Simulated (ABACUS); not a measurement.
# NaCl: band-structure run (part 1 of 2)

System: NaCl (Fm-3m, 2 atoms in the cell).
Method: Kohn-Sham DFT of a periodic cell, LDA-PW92, GBRV ultrasoft 1.5 LDA, no spin polarisation (ABACUS 3.10.1).

The structure derives from a Materials Project entry.

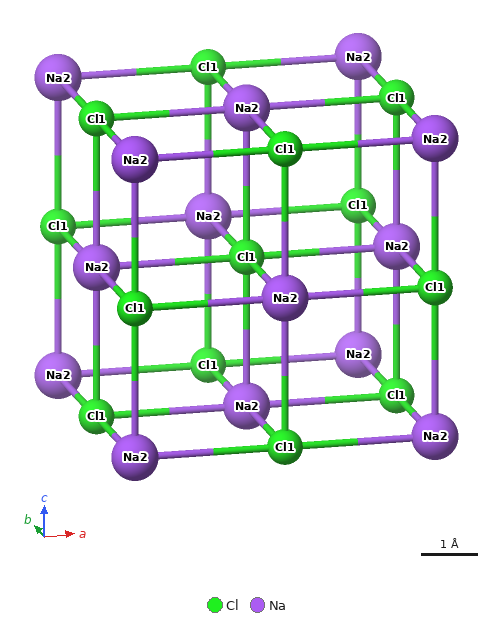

*The structure (ball-and-stick view of the cell 4 times as large as that of the calculation, set on its symmetry axes, seen slightly off an axis; atoms are numbered from 1 in the order of the input).*

## Input file
```
INPUT_PARAMETERS
suffix              NaCl
calculation         scf
basis_type          pw
pseudo_dir          ./
latname             fcc
symmetry            1
dft_functional      LDA_X+LDA_C_PW
ecutwfc             40
pseudo_rcut         10
nspin               1
nbands              18
ks_solver           dav
smearing_method     fd
smearing_sigma      0.00367493
scf_thr             1e-08
scf_nmax            100
mixing_type         broyden
mixing_beta         0.7
cal_force           1
cal_stress          1
ecutrho             320
out_chg             1
out_pot             2
out_elf             0
kpar                4
```

## File STRU
```
ATOMIC_SPECIES
Cl 35.4500 cl_lda_v1.4.uspp.F.UPF
Na 22.9898 na_lda_v1.5.uspp.F.UPF

LATTICE_CONSTANT
10.5600285127

ATOMIC_POSITIONS
Direct

Cl
0.0
1
0.5000000000 0.5000000000 0.5000000000 1 1 1

Na
0.0
1
0.0000000000 0.0000000000 0.0000000000 1 1 1
```

## File KPT
```
K_POINTS
0
Gamma
6 6 6 0 0 0
```

Run as:
```bash
OMP_NUM_THREADS=1 mpirun -np 4 abacus > log
```

## What the program printed
```
ABACUS v3.10.1

               Atomic-orbital Based Ab-initio Computation at UStc

 ------------------------------------------------------------------------------------

 READING GENERAL INFORMATION
                           global_out_dir = OUT.NaCl/
                           global_in_card = INPUT
                               pseudo_dir = ./
                              orbital_dir =
                                    DSIZE = 4
                                    GSIZE = 1

 READING UNITCELL INFORMATION
                                    ntype = 2
                  lattice constant (Bohr) = 10.56
              lattice constant (Angstrom) = 5.58812

 READING ATOM TYPE 1
                               atom label = Cl
                      L=0, number of zeta = 1
                      L=1, number of zeta = 1
                      L=2, number of zeta = 1
             number of atom for this type = 1

 READING ATOM TYPE 2
                               atom label = Na
                      L=0, number of zeta = 1
                      L=1, number of zeta = 1
                      L=2, number of zeta = 1
             number of atom for this type = 1

                        TOTAL ATOM NUMBER = 2
DIRECT COORDINATES
    atom                   x                   y                   z     mag                  vx                  vy                  vz
taud_Cl1            0.5000000000        0.5000000000        0.5000000000  0.0000        0.0000000000        0.0000000000        0.0000000000
taud_Na1            0.0000000000        0.0000000000        0.0000000000  0.0000        0.0000000000        0.0000000000        0.0000000000

                          Volume (Bohr^3) = 294.398
                             Volume (A^3) = 43.6253

 Lattice vectors: (Cartesian coordinate: in unit of a_0)
                 -0.5                  +0                +0.5
                   +0                +0.5                +0.5
                 -0.5                +0.5                  +0
 Reciprocal vectors: (Cartesian coordinate: in unit of 2 pi/a_0)
                   -1                  -1                  +1
                   +1                  +1                  +1
                   -1                  +1                  -1
 The esolver type has been set to : ksdft_pw

                PAO radial cut off (Bohr) = 10

 Read in pseudopotential file is cl_lda_v1.4.uspp.F.UPF
                     pseudopotential type = US
          exchange-correlation functional = PZ
                 nonlocal core correction = 1
                        valence electrons = 7
                                     lmax = 2
                           number of zeta = 2
                     number of projectors = 6
                           L of projector = 0
                           L of projector = 0
                           L of projector = 1
                           L of projector = 1
                           L of projector = 2
                           L of projector = 2
 XC functional updated to : LDA_X+LDA_C_PW
          exchange-correlation functional = LDA_X+LDA_C_PW
                PAO radial cut off (Bohr) = 10

 Read in pseudopotential file is na_lda_v1.5.uspp.F.UPF
                     pseudopotential type = US
          exchange-correlation functional = PZ
                 nonlocal core correction = 0
                        valence electrons = 9
                                     lmax = 2
                           number of zeta = 3
                     number of projectors = 5
                           L of projector = 0
                           L of projector = 0
                           L of projector = 1
                           L of projector = 1
                           L of projector = 2
 XC functional updated to : LDA_X+LDA_C_PW
          exchange-correlation functional = LDA_X+LDA_C_PW
     initial pseudo atomic orbital number = 9

 SETUP THE ELECTRONS NUMBER
            electron number of element Cl = 7
      total electron number of element Cl = 7
            electron number of element Na = 9
      total electron number of element Na = 9
            AUTOSET number of electrons:  = 16
                           occupied bands = 8
                                   NBANDS = 18
                                   NLOCAL = 18

%%%%%%%%%%%%%%%%%%%%%%%%%%%%%%%%%%%%%%%%%%%%%%%%%%%%%%%%%%%%%%%%%%%%%%%%%%%%%%%%%%%%%%%%%%%%%%%%%%%%%%%%%%
 Warning: the number of valence electrons in pseudopotential > 1 for Na: [Ne] 3s1
 Pseudopotentials with additional electrons can yield (more) accurate outcomes, but may be less efficient.
 If you're confident that your chosen pseudopotential is appropriate, you can safely ignore this warning.
%%%%%%%%%%%%%%%%%%%%%%%%%%%%%%%%%%%%%%%%%%%%%%%%%%%%%%%%%%%%%%%%%%%%%%%%%%%%%%%%%%%%%%%%%%%%%%%%%%%%%%%%%%

 SETUP THE PLANE WAVE BASIS
 energy cutoff for charge/potential (unit:Ry) = 160
            fft grid for charge/potential = [ 32, 32, 32 ]
                        fft grid division = [ 1, 1, 1 ]
        big fft grid for charge/potential = [ 45, 45, 45 ]
                                     nbxx = 91125
                                     nrxx = 32768

 SETUP PLANE WAVES FOR CHARGE/POTENTIAL
                    number of plane waves = 9985
                         number of sticks = 613

 PARALLEL PW FOR CHARGE/POTENTIAL
     PROC   COLUMNS(POT)             PW
        1            613           9985
 --------------- sum -------------------
        1            613           9985
                            number of |g| = 152
                                  max |g| = 451
                                  min |g| = 0

 energy cutoff for dense charge/potential (unit:Ry) = 320
      fft grid for dense charge/potential = [ 45, 45, 45 ]
                                     nrxx = 91125

 SETUP PLANE WAVES FOR dense CHARGE/POTENTIAL
                    number of plane waves = 28475
                         number of sticks = 1237

 PARALLEL PW FOR dense CHARGE/POTENTIAL
     PROC   COLUMNS(POT)             PW
        1           1237          28475
 --------------- sum -------------------
        1           1237          28475
                            number of |g| = 303
                                  max |g| = 900
                                  min |g| = 0

----------- Double Check Mixing Parameters Begin ------------
mixing_type: broyden
mixing_beta: 0.7
mixing_gg0: 1
mixing_gg0_min: 0.1
mixing_ndim: 8
----------- Double Check Mixing Parameters End ------------

 LATTICE VECTORS: (CARTESIAN COORDINATE: IN UNIT OF A0)
                 -0.5                  +0                +0.5
                   +0                +0.5                +0.5
                 -0.5                +0.5                  +0
                       right hand lattice = 1
                                   NORM_A = 0.707107
                                   NORM_B = 0.707107
                                   NORM_C = 0.707107
                           ALPHA (DEGREE) = 60
                           BETA  (DEGREE) = 60
                           GAMMA (DEGREE) = 60

 The lattice vectors have been changed (STRU_SIMPLE.cif)

(for optimal symmetric configuration:)
                             BRAVAIS TYPE = 3
                     BRAVAIS LATTICE NAME = 03. Cubic F (face-centered)
                                    ibrav = 3
                                    IBRAV = 3
                                  BRAVAIS = FACE CENTERED CUBIC
                       LATTICE CONSTANT A = 1
Original cell was already a primitive cell.
                        ROTATION MATRICES = 48
              PURE POINT GROUP OPERATIONS = 48
                   SPACE GROUP OPERATIONS = 48
                              POINT GROUP = O_h
               POINT GROUP IN SPACE GROUP = O_h

 SETUP K-POINTS
                                    nspin = 1
                   Input type of k points = Monkhorst-Pack(Gamma)
                                   nkstot = 216
                       right hand lattice = 1
(for reciprocal lattice: )
                             BRAVAIS TYPE = 2
                     BRAVAIS LATTICE NAME = 02. Cubic I (body-centered)
                                    ibrav = 2
                       right hand lattice = 1
(for k-lattice: )
                             BRAVAIS TYPE = 2
                     BRAVAIS LATTICE NAME = 02. Cubic I (body-centered)
                                    ibrav = 2
                       right hand lattice = 1
                        ROTATION MATRICES = 48
                               nkstot_ibz = 16
K-POINTS REDUCTION ACCORDING TO SYMMETRY
     IBZ    DIRECT_X    DIRECT_Y    DIRECT_Z  WEIGHT  ibz2bz
       1  0.00000000  0.00000000  0.00000000  0.0046       0
       2  0.16666667  0.16666667  0.16666667  0.0370       1
       3  0.33333333  0.33333333  0.33333333  0.0370       2
       4  0.50000000  0.50000000  0.50000000  0.0185       3
       5  0.16666667  0.16666667  0.00000000  0.0278       7
       6  0.33333333  0.33333333  0.16666667  0.1111       8
       7  0.50000000  0.50000000  0.33333333  0.1111       9
       8  0.50000000  0.33333333  0.33333333  0.1111      10
       9  0.33333333  0.16666667  0.16666667  0.0556      11
      10  0.33333333  0.33333333  0.00000000  0.0278      14
      11  0.50000000  0.50000000  0.16666667  0.1111      15
      12 -0.33333333  0.33333333  0.33333333  0.0556      16
      13  0.50000000  0.50000000  0.00000000  0.0139      21
      14  0.50000000  0.33333333  0.16666667  0.1111      51
      15  0.50000000  0.33333333 -0.33333333  0.1111      52
      16  0.50000000  0.33333333 -0.16666667  0.0556      58

                               nkstot now = 16
[... K-POINTS DIRECT COORDINATES: 16 rows ...]

           k-point number in this process = 4
       minimum distributed K point number = 4
[... stars of the k points ...]

[... K-POINTS CARTESIAN COORDINATES: 4 rows ...]

[... K-POINTS DIRECT COORDINATES: 4 rows ...]

 SETUP PLANE WAVES FOR WAVE FUNCTIONS
     energy cutoff for wavefunc (unit:Ry) = 40
              fft grid for wave functions = [ 32, 32, 32 ]
                    number of plane waves = 1639
                         number of sticks = 187

 PARALLEL PW FOR WAVE FUNCTIONS
     PROC   COLUMNS(POT)             PW
        1            187           1639
 --------------- sum -------------------
        1            187           1639

 SETUP NONLOCAL PSEUDOPOTENTIALS IN PLANE WAVE BASIS
 Cl non-local projectors:
 projector 1 L=0
 projector 2 L=0
 projector 3 L=1
 projector 4 L=1
 projector 5 L=2
 projector 6 L=2
 Na non-local projectors:
 projector 1 L=0
 projector 2 L=0
 projector 3 L=1
 projector 4 L=1
 projector 5 L=2
      TOTAL NUMBER OF NONLOCAL PROJECTORS = 31

 Init Non-Local PseudoPotential table :
 Init Non-Local-Pseudopotential done.

                                     npwx = 1278

 Make real space PAO into reciprocal space.
       max mesh points in Pseudopotential = 729
     dq(describe PAO in reciprocal space) = 0.01
                                    max q = 763

 number of pseudo atomic orbitals for Cl is 2

 number of pseudo atomic orbitals for Na is 3
WARNING: norm of atomic wavefunction # 3 of atomic type Na is 0.997237, renormalized

 -------------------------------------------
 SELF-CONSISTENT
 -------------------------------------------
                                 init_chg = atomic

 PW ALGORITHM --------------- ION=   1  ELEC=   1--------------------------------

 Notice: Threshold on eigenvalues was too large.
 hsover_error=0.16 > DRHO=0.0415836
 Origin diag ethr = 0.01
 New diag ethr = 0.000259897
```
